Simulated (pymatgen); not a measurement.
# CuCClO with part of its Cu replaced by Co

CuCClO in the orthorhombic space group Pmn2₁, with a = 3.662 Å, b = 8.383 Å and c = 5.048 Å (computed by DFT). Kinematic patterns for neutrons of 2.0775 Å, with 40 % of the Cu atoms replaced at random by Co. Each pattern is scaled to its strongest line.

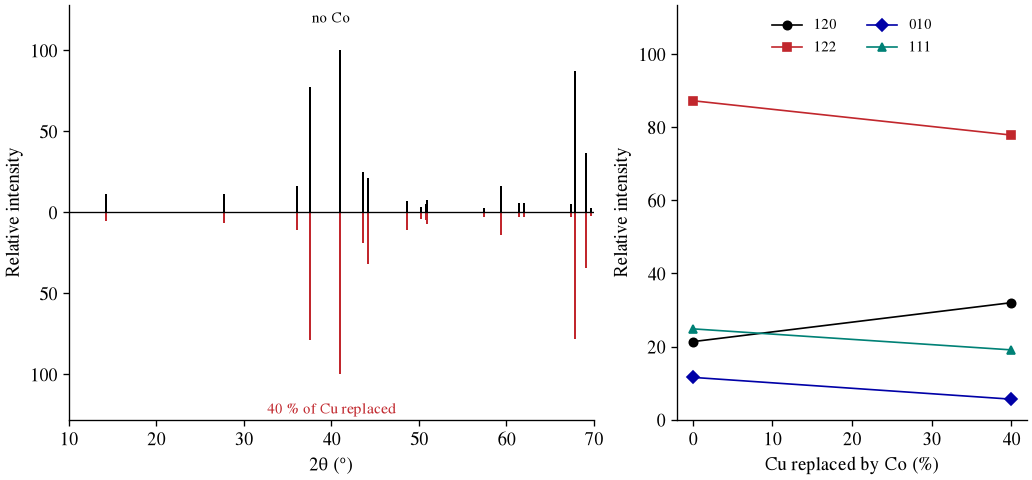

(120) at 44.25° changes most, from 21 % of the strongest line to 32 %. For neutrons Cu has a scattering length of 7.7 fm and Co one of 2.5 fm, so the site's average goes to 5.6 fm. The cell was kept fixed, so the lines stay where they are; in a real solid solution the lattice constants would change too and shift them. Whether CuCClO takes this structure at room conditions isn't tested here.

Wall times of the underlying runs (pymatgen, neutron powder pattern, CuCClO): 2 runs, 1.9 s each, on 1 thread of Arm Neoverse N1, shared host.
